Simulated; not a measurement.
**A series of single points on CsO**

System: CsO (Immm, 4 atoms in the cell).
Method: DFT LDA, scalar-relativistic, plane waves, PAW, no spin polarisation.

The 5 runs differ only in the geometry, by a strain of the cell at fixed fractional positions. Against run 3, the strain is εxx = η and εyy = η. The structure derives from an entry of the Crystallography Open Database.

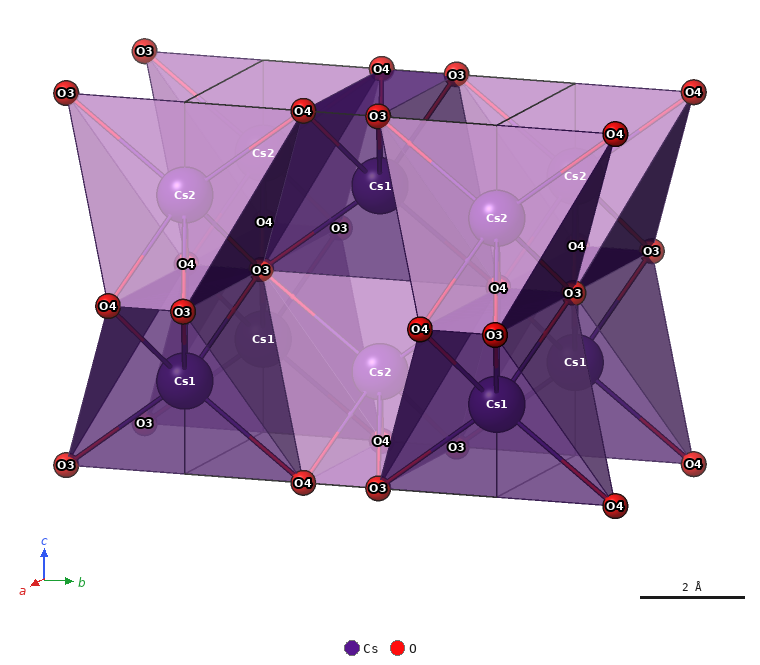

Figure 1. The structure of run 3 (polyhedral view of the cell 2 times as large as that of the calculation, set on its symmetry axes, seen slightly off an axis; polyhedra are completed across the faces of the cell; atoms are numbered from 1 in the order of the input). An atom can appear more than once, as a periodic image.

## Input of run 3
```yaml
crystal:
  lattice:
    - [-2.161, 3.215, 3.6645375]
    - [2.161, -3.215, 3.6645375]
    - [2.161, 3.215, -3.6645375]
  atoms:
    - { symbol: Cs, position: [0.25, 0.25, 0.0] }
    - { symbol: Cs, position: [0.75, 0.75, 0.0] }
    - { symbol: O, position: [0.62, 0.0, 0.62] }
    - { symbol: O, position: [0.38, 0.0, 0.38] }
basis:
  ecutwfc: 420
kpoints:
  mp_grid: { grid: [8, 8, 8] }
hamiltonian:
  xc: lda
scf:
  occupations: { method: gaussian, width: 0.05 }
output:
  forces: true
  stress: true
  eigenvalues: true
```

Command:
```bash
dft run input.yaml --threads 1 --pin off --max-ram 2560MiB --backend cpu --events-out ev --progress --plain --runs-dir out
```

Lattice vectors (Å) and fractional positions of run 3:
```
  -2.161000    3.215000    3.664537
   2.161000   -3.215000    3.664537
   2.161000    3.215000   -3.664537
Cs  0.250000  0.250000  0.000000
Cs  0.750000  0.750000 -0.000000
O   0.620000 -0.000000  0.620000
O   0.380000 -0.000000  0.380000
```

Run 4 differs from it as follows:
```diff
-    - [-2.161, 3.215, 3.6645375]
-    - [2.161, -3.215, 3.6645375]
-    - [2.161, 3.215, -3.6645375]
+    - [-2.215025, 3.295375, 3.6645375]
+    - [2.215025, -3.295375, 3.6645375]
+    - [2.215025, 3.295375, -3.6645375]
```

## Results, with one run withheld

| run | strain parameter η (%) | free energy per atom, from the lowest run given (meV) | pressure (GPa) | gap on the mesh (eV) |
| --- | --- | --- | --- | --- |
| 1 | −5.0000 | 0.00 | 0.87 | 1.76 |
| 2 | −2.5000 | 3.08 | −1.40 | 1.71 |
| 3 | 0.0000 | 25.23 | −3.10 | 1.63 |
| 4 | 2.5000 | ? | ? | ? |
| 5 | 5.0000 | 112.60 | −5.28 | 1.48 |

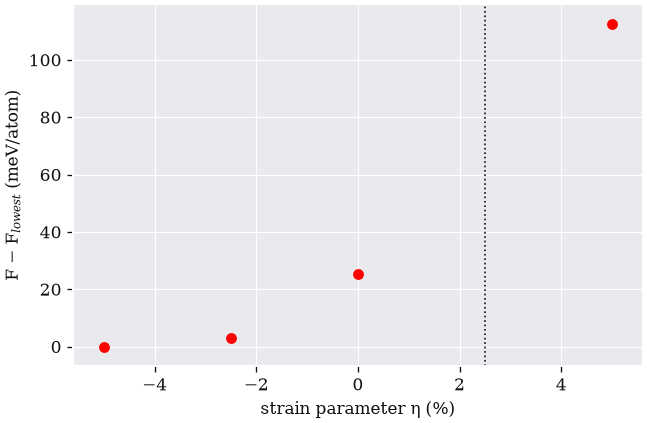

Figure 2. Free energy per atom of the runs given; the dotted line marks run 4.

Fit the runs given and predict run 4.

A quadratic polynomial in the coordinate, fitted to the 4 runs given, misses them by at most 1.03 meV per atom. With x = η + 0.6250, it reads F = 17.885 + 9.7258 x + 1.2685 x² (meV per atom). At run 4 it gives 60.67 meV per atom, and the run itself gives 62.75. The fit has its minimum at η = −4.4586 %. The fit misses that run by 2.08 meV per atom. The gap on the mesh goes, without turning, from 1.76 eV in run 1 to 1.48 eV in run 5; run 4 has 1.56 eV. These are gaps of this functional on this mesh, which can miss the band edges; they aren't the measured gap.

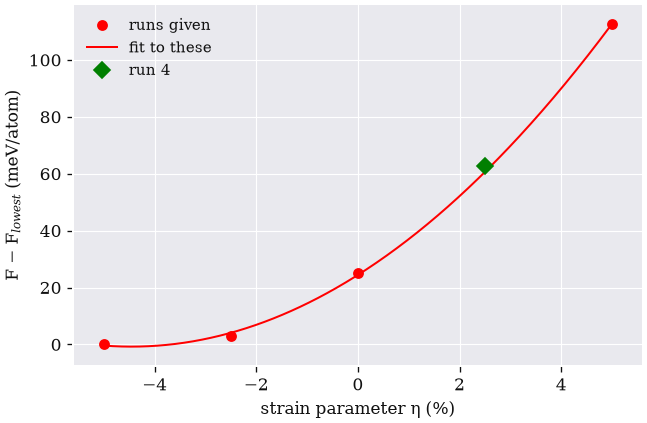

Figure 3. The fit and the withheld run.

## Output, shortened to warnings, some set-up lines, iterations and results (run 4)
```
Basis set: ecut = 420 eV, 2077 PW (Γ)
Symmetry: 8 space group operations
k-points: 95 of 512
Initial density: superposition of atomic densities (neutral atoms: chi_scale 0, normalization atom), corrected by the library's trained network
[...]
SCF iter   1: F=—  HF=-12119.550852 eV  |F-HF|=—  |Δ(HF+E_count)|=         —  Δρ=1.27e-2  dr2=1.80e-1  ethr=1.77e-3  ⟨swp⟩=6.2  Hψ=10343  notcnv=0
SCF iter   2: F=—  HF=-12119.543761 eV  |F-HF|=—  |Δ(HF+E_count)|=   7.09e-3  Δρ=1.16e-2  dr2=1.38e-1  ethr=6.00e-4  ⟨swp⟩=3.0  Hψ=4366  notcnv=0
SCF iter   3: F=—  HF=-12119.509387 eV  |F-HF|=—  |Δ(HF+E_count)|=   3.44e-2  Δρ=1.66e-3  dr2=1.55e-3  ethr=4.60e-4  ⟨swp⟩=2.2  Hψ=2892  notcnv=0
SCF iter   4: F=—  HF=-12119.509015 eV  |F-HF|=—  |Δ(HF+E_count)|=   3.72e-4  Δρ=2.77e-4  dr2=6.48e-5  ethr=5.15e-6  ⟨swp⟩=2.4  Hψ=3166  notcnv=0
SCF iter   5: F=—  HF=-12119.509002 eV  |F-HF|=—  |Δ(HF+E_count)|=   1.31e-5  Δρ=6.66e-5  dr2=2.53e-6  ethr=2.16e-7  ⟨swp⟩=2.4  Hψ=2930  notcnv=0
SCF iter   6: F=—  HF=-12119.509002 eV  |F-HF|=—  |Δ(HF+E_count)|=   1.90e-7  Δρ=1.26e-5  dr2=2.83e-7  ethr=8.44e-9  ⟨swp⟩=2.1  Hψ=3098  notcnv=0
SCF iter   7: F=-12119.509002 eV  HF=-12119.509002 eV  |F-HF|=8.86e-10  |Δ(HF+E_count)|=   8.59e-8  Δρ=3.57e-6  dr2=4.43e-9  ethr=3.33e-10  ⟨swp⟩=4.9  Hψ=7787  notcnv=0
SCF 1 converged in 7 iterations: F = -12119.509002 eV  dr2 = 4.43e-9
SCF converged after 7 iterations
Free energy (F): -12119.509002 eV
Harris-Foulkes:  -12119.509002 eV  (|F-HF|=8.86e-10)
Internal energy: -12119.509002 eV  (E = F + TS)
E sigma→0 (E₀):  -12119.509002 eV
Fermi energy:    6.736151 eV
--- Per-component energies (eV) ---
  E_band       = -99.233979
  E_kinetic    = 628.683985
  E_local      = -1408.797480  (includes V_loc(G=0)·N_el)
  E_nonlocal   = 165.025407
  E_hartree    = 536.606154
  E_xc         = -491.103702
  E_vxc        = -440.336412  (∫ρ·V_xc dr)
  E_paw        = -10097.618436  (= ΣΔE_a)
  E_vpaw       = -117.025461  (= ΣTr[D̂ρ^β])
  E_aug_tail   = 0.004681  (compensation charges beyond the density's cutoff)
  E_ewald      = -1453.044567
  E_core_change = 0.734955  (= ΣΔE_core)
  E_smearing   = -0.000000  (= −TS)
  E_closure    = -0.000000  (closes the sum)
  Σ components = -12119.509002   (vs F -12119.509002, Δ=0.00e0)
--- Forces (eV/Å), atoms counted from 1 ---
  atom   1  Cs     0.00000000     0.00000000     0.27430737
  atom   2  Cs     0.00000000     0.00000000    -0.27430737
  atom   3  O      0.00000000    -1.76004197     0.00000000
  atom   4  O      0.00000000     1.76004197     0.00000000
  max |Σ_I F_I| component: 0.00e0 eV/Å
--- Stress (GPa, compression-positive) ---
       -3.605086       0.000000       0.000000
        0.000000      -7.232847       0.000000
        0.000000       0.000000      -2.251858
  P = ⅓ Tr σ = -4.3633 GPa (-43.633 kbar)
```

Time and hardware: 5 timed runs behind this (LDA single point; inputs of 4 atoms) took 3.3 to 8.8 s of wall time each (median 4 s), on one thread of virtual AMD Turin (Zen 5). The hosts were shared, so the times are rough. The program was a development build.
